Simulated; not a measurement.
**Al2H2 (triplet): B2PLYP, PBE-QIDH, RPA-PBE over vertical spin and charge gaps, 6-31G**

Aim: run Al2H2 (triplet) with these functionals over vertical spin and charge gaps, and hold them against the top wave-function level at the same points.

Computed with an electronic-structure code, Gaussian basis. Level: 6-31G, all electrons in the functionals, frozen cores in the correlation of double hybrids and RPA.

Plan: B2PLYP, PBE-QIDH, RPA-PBE, at charge 0, triplet; charge 0, singlet; charge 0, quintet; charge 1, doublet; charge 1, quartet (not every functional at every point).

14 further runs of the same task are left out: 3 for a known fault of the program, 3 that didn't finish, 8 set aside as unsound or not needed.

### Step 1. What is computed

The geometry is a PBE0/def2-TZVP stationary point (not a proven minimum).

4 atoms, charge 0, spin multiplicity 3.

Atoms are counted from 1 here; the program's logs count them from 0.

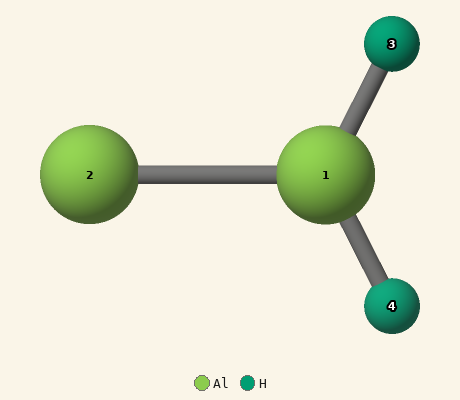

The geometry (aluminium green, hydrogen teal); atoms are numbered from 1 in the order of the file.

No dispersion term is added.

The geometry shown and the zero of energy belong to the point charge 0, triplet. The yardstick, FCI, and other wave-function levels (R restricted, U unrestricted, valence and pair active spaces) come from earlier runs.

### Step 2. B2PLYP, charge 0, triplet

Contents of in.yaml:

```yaml
crystal:
  periodic: [false, false, false]
  atoms:
    - {symbol: Al, position_ang: [0.000000, 0.000000, -1.200958]}
    - {symbol: Al, position_ang: [0.000000, 0.000000, 1.344142]}
    - {symbol: H, position_ang: [0.000000, 1.418400, -1.916458]}
    - {symbol: H, position_ang: [0.000000, -1.418400, -1.916458]}
basis:
  gaussian: {orbitals: 6-31G}
magnetization: {spin_polarized: true, initial_magnetization: 2}
hamiltonian: {xc: {name: B2PLYP}}
correlation: {electrons: outside_noble_gas}
```

On the command line:

```console
> dft run in.yaml --threads 1 --pin off --events-out ev --progress --plain --max-ram 2393MiB
```

The log of the run:

```text
Functional definition: B2PLYP
  name "B2PLYP"
  cite "Grimme, J. Chem. Phys. 124, 034108 (2006) doi:10.1063/1.2148954"
  cite "Becke, Phys. Rev. A 38, 3098 (1988) doi:10.1103/PhysRevA.38.3098"
  cite "Lee, Yang & Parr, Phys. Rev. B 37, 785 (1988) doi:10.1103/PhysRevB.37.785"
  parameter a = 0.53
  parameter c = 0.27
  exchange = (1 - a)*b88_x + a*exact_x
  correlation = (1 - c)*lyp_c + c*(mp2_os + mp2_ss)
340 factors; integrals over basis functions are off by at most 1.5e-4 eV
mean field evaluation 1: about -13214.0807 eV, gradient 6.1e0 eV
mean field evaluation 2: about -13214.0878 eV, gradient 6.1e0 eV
mean field evaluation 4: about -13214.7948 eV, gradient 7.5e-1 eV
mean field evaluation 8: about -13214.8277 eV, gradient 5.1e-2 eV
mean field evaluation 16: about -13214.8279 eV, gradient 5.5e-5 eV
mean field -13214.82790274 eV, -485.6359680936 hartree, gradient 2.6e-6 eV, S^2 2.005095; 2 other end points of the search recorded, 0 dependent functions left out
10 core orbitals not correlated: weight in the atoms' cores, before any rotation towards them, 1.000 or more for the frozen orbitals, at most 0.000 for the correlated occupied ones
reference -13214.82804133 eV, -485.6359731867 hartree; 5, 3 occupied and 15, 17 virtual orbitals, 340 factors
second order -2.00933030 eV of doubles, -0.00000000 eV of singles
Total energy: -13215.37056051 eV, -485.6559103989 hartree
```

Run time: 1.1 s. Hardware: 1 thread of Arm Neoverse V2, shared host.

From the report: ⟨S²⟩ of the determinant 2.005 (pure triplet: 2.00).

### Step 3. B2PLYP, charge 0, singlet

Edit in.yaml of step 2 so:

```diff
@@ -9,3 +9,3 @@
   gaussian: {orbitals: 6-31G}
-magnetization: {spin_polarized: true, initial_magnetization: 2}
+magnetization: {spin_polarized: true, initial_magnetization: 0}
 hamiltonian: {xc: {name: B2PLYP}}
```

Launched as before.

The log of the run, shortened:

```text
Functional definition: B2PLYP
  name "B2PLYP"
  cite "Grimme, J. Chem. Phys. 124, 034108 (2006) doi:10.1063/1.2148954"
  cite "Becke, Phys. Rev. A 38, 3098 (1988) doi:10.1103/PhysRevA.38.3098"
  cite "Lee, Yang & Parr, Phys. Rev. B 37, 785 (1988) doi:10.1103/PhysRevB.37.785"
[...]
340 factors; integrals over basis functions are off by at most 1.5e-4 eV
[...]
mean field -13215.02219468 eV, -485.6431081906 hartree, gradient 4.9e-6 eV, S^2 0.517958; 9 other end points of the search recorded, 0 dependent functions left out
10 core orbitals not correlated: weight in the atoms' cores, before any rotation towards them, 1.000 or more for the frozen orbitals, at most 0.000 for the correlated occupied ones
reference -13215.02233776 eV, -485.6431134488 hartree; 4, 4 occupied and 16, 16 virtual orbitals, 340 factors
second order -1.98905022 eV of doubles, -0.00000000 eV of singles
Total energy: -13215.55938132 eV, -485.6628494356 hartree
```

Wall time 3 s (1 thread of Arm Neoverse V2, shared host).

From the report: ⟨S²⟩ of the determinant 0.518 (pure singlet: 0.00). The determinant is far from a pure spin state, so its energy mixes those of several spin states (harmless only where they are near-degenerate, as at dissociation).

From charge 0, triplet: -18.2 kJ/mol.

### Step 4. B2PLYP, charge 0, quintet

Edit in.yaml of step 3 so:

```diff
@@ -9,3 +9,3 @@
   gaussian: {orbitals: 6-31G}
-magnetization: {spin_polarized: true, initial_magnetization: 0}
+magnetization: {spin_polarized: true, initial_magnetization: 4}
 hamiltonian: {xc: {name: B2PLYP}}
```

Launched as before.

The log of the run, shortened:

```text
Functional definition: B2PLYP
  name "B2PLYP"
  cite "Grimme, J. Chem. Phys. 124, 034108 (2006) doi:10.1063/1.2148954"
  cite "Becke, Phys. Rev. A 38, 3098 (1988) doi:10.1103/PhysRevA.38.3098"
  cite "Lee, Yang & Parr, Phys. Rev. B 37, 785 (1988) doi:10.1103/PhysRevB.37.785"
[...]
340 factors; integrals over basis functions are off by at most 1.5e-4 eV
[...]
mean field -13210.93702570 eV, -485.4929809996 hartree, gradient 2.3e-6 eV, S^2 6.002130; 3 other end points of the search recorded, 0 dependent functions left out
10 core orbitals not correlated: weight in the atoms' cores, before any rotation towards them, 1.000 or more for the frozen orbitals, at most 0.000 for the correlated occupied ones
reference -13210.93716655 eV, -485.4929861758 hartree; 6, 2 occupied and 14, 18 virtual orbitals, 340 factors
second order -1.50958976 eV of doubles, -0.00000000 eV of singles
Total energy: -13211.34475578 eV, -485.5079648039 hartree
```

It took 2.4 s on 1 thread of Arm Neoverse V2, shared host.

From the report: ⟨S²⟩ of the determinant 6.002 (pure quintet: 6.00).

From charge 0, triplet: +388.4 kJ/mol.

### Step 5. B2PLYP, charge 1, doublet

Edit in.yaml of step 4 so:

```diff
@@ -9,3 +9,4 @@
   gaussian: {orbitals: 6-31G}
-magnetization: {spin_polarized: true, initial_magnetization: 4}
+total_charge: 1
+magnetization: {spin_polarized: true, initial_magnetization: 1}
 hamiltonian: {xc: {name: B2PLYP}}
```

Launched as before.

The log of the run, shortened:

```text
Functional definition: B2PLYP
  name "B2PLYP"
  cite "Grimme, J. Chem. Phys. 124, 034108 (2006) doi:10.1063/1.2148954"
  cite "Becke, Phys. Rev. A 38, 3098 (1988) doi:10.1103/PhysRevA.38.3098"
  cite "Lee, Yang & Parr, Phys. Rev. B 37, 785 (1988) doi:10.1103/PhysRevB.37.785"
[...]
340 factors; integrals over basis functions are off by at most 1.5e-4 eV
[...]
mean field -13208.52238832 eV, -485.4042447128 hartree, gradient 7.6e-6 eV, S^2 0.758562; 2 other end points of the search recorded, 0 dependent functions left out
10 core orbitals not correlated: weight in the atoms' cores, before any rotation towards them, 1.000 or more for the frozen orbitals, at most 0.000 for the correlated occupied ones
reference -13208.52252982 eV, -485.4042499127 hartree; 4, 3 occupied and 16, 17 virtual orbitals, 340 factors
second order -1.80423119 eV of doubles, -0.00000000 eV of singles
Total energy: -13209.00967224 eV, -485.4221520665 hartree
```

It took 1 s on 1 thread of Arm Neoverse V2, shared host.

From the report: ⟨S²⟩ of the determinant 0.759 (pure doublet: 0.75).

From charge 0, triplet: +613.7 kJ/mol.

### Step 6. B2PLYP, charge 1, quartet

Edit in.yaml of step 5 so:

```diff
@@ -10,3 +10,3 @@
 total_charge: 1
-magnetization: {spin_polarized: true, initial_magnetization: 1}
+magnetization: {spin_polarized: true, initial_magnetization: 3}
 hamiltonian: {xc: {name: B2PLYP}}
```

Same command.

The log of the run, shortened:

```text
Functional definition: B2PLYP
  name "B2PLYP"
  cite "Grimme, J. Chem. Phys. 124, 034108 (2006) doi:10.1063/1.2148954"
  cite "Becke, Phys. Rev. A 38, 3098 (1988) doi:10.1103/PhysRevA.38.3098"
  cite "Lee, Yang & Parr, Phys. Rev. B 37, 785 (1988) doi:10.1103/PhysRevB.37.785"
[...]
340 factors; integrals over basis functions are off by at most 1.5e-4 eV
[...]
mean field -13204.49316227 eV, -485.2561733864 hartree, gradient 1.9e-6 eV, S^2 3.754891; 6 other end points of the search recorded, 0 dependent functions left out
10 core orbitals not correlated: weight in the atoms' cores, before any rotation towards them, 1.000 or more for the frozen orbitals, at most 0.000 for the correlated occupied ones
reference -13204.49330265 eV, -485.2561785455 hartree; 5, 2 occupied and 15, 18 virtual orbitals, 340 factors
second order -1.46530865 eV of doubles, -0.00000000 eV of singles
Total energy: -13204.88893599 eV, -485.2707178024 hartree
```

Wall time 2.6 s (1 thread of Arm Neoverse V2, shared host).

From the report: ⟨S²⟩ of the determinant 3.755 (pure quartet: 3.75).

From charge 0, triplet: +1011.3 kJ/mol.

### Step 7. PBE-QIDH, charge 0, triplet

Edit in.yaml of step 6 so:

```diff
@@ -9,5 +9,4 @@
   gaussian: {orbitals: 6-31G}
-total_charge: 1
-magnetization: {spin_polarized: true, initial_magnetization: 3}
-hamiltonian: {xc: {name: B2PLYP}}
+magnetization: {spin_polarized: true, initial_magnetization: 2}
+hamiltonian: {xc: {name: PBE-QIDH}}
 correlation: {electrons: outside_noble_gas}
```

Launched as before.

The log of the run, shortened:

```text
Functional definition: PBE-QIDH
  name "PBE-QIDH"
  cite "Brémond, Sancho-García, Pérez-Jiménez & Adamo, J. Chem. Phys. 141, 031101 (2014) doi:10.1063/1.4890314"
  cite "Perdew, Burke & Ernzerhof, Phys. Rev. Lett. 77, 3865 (1996) doi:10.1103/PhysRevLett.77.3865"
[...]
340 factors; integrals over basis functions are off by at most 1.5e-4 eV
[...]
mean field -13209.96055296 eV, -485.4570962885 hartree, gradient 2.4e-6 eV, S^2 2.006813; 2 other end points of the search recorded, 0 dependent functions left out
10 core orbitals not correlated: weight in the atoms' cores, before any rotation towards them, 1.000 or more for the frozen orbitals, at most 0.000 for the correlated occupied ones
reference -13209.96056593 eV, -485.4570967652 hartree; 5, 3 occupied and 15, 17 virtual orbitals, 340 factors
second order -1.76220229 eV of doubles, -0.00000000 eV of singles
Total energy: -13210.54796670 eV, -485.4786833451 hartree
```

Run time: 1.2 s. Hardware: 1 thread of Arm Neoverse V2, shared host.

From the report: ⟨S²⟩ of the determinant 2.007 (pure triplet: 2.00).

### Step 8. PBE-QIDH, charge 0, quintet

Edit in.yaml of step 7 so:

```diff
@@ -9,3 +9,3 @@
   gaussian: {orbitals: 6-31G}
-magnetization: {spin_polarized: true, initial_magnetization: 2}
+magnetization: {spin_polarized: true, initial_magnetization: 4}
 hamiltonian: {xc: {name: PBE-QIDH}}
```

Same command.

The log of the run, shortened:

```text
Functional definition: PBE-QIDH
  name "PBE-QIDH"
  cite "Brémond, Sancho-García, Pérez-Jiménez & Adamo, J. Chem. Phys. 141, 031101 (2014) doi:10.1063/1.4890314"
  cite "Perdew, Burke & Ernzerhof, Phys. Rev. Lett. 77, 3865 (1996) doi:10.1103/PhysRevLett.77.3865"
[...]
340 factors; integrals over basis functions are off by at most 1.5e-4 eV
[...]
mean field -13206.41113559 eV, -485.3266576059 hartree, gradient 5.4e-6 eV, S^2 6.001668; 1 other end points of the search recorded, 0 dependent functions left out
10 core orbitals not correlated: weight in the atoms' cores, before any rotation towards them, 1.000 or more for the frozen orbitals, at most 0.000 for the correlated occupied ones
reference -13206.41114891 eV, -485.3266580954 hartree; 6, 2 occupied and 14, 18 virtual orbitals, 340 factors
second order -1.31820012 eV of doubles, -0.00000000 eV of singles
Total energy: -13206.85054895 eV, -485.3428057491 hartree
```

Run time: 1.9 s. Hardware: 1 thread of Arm Neoverse V2, shared host.

From the report: ⟨S²⟩ of the determinant 6.002 (pure quintet: 6.00).

From charge 0, triplet: +356.7 kJ/mol.

(Part 1 of 2 ends here.)
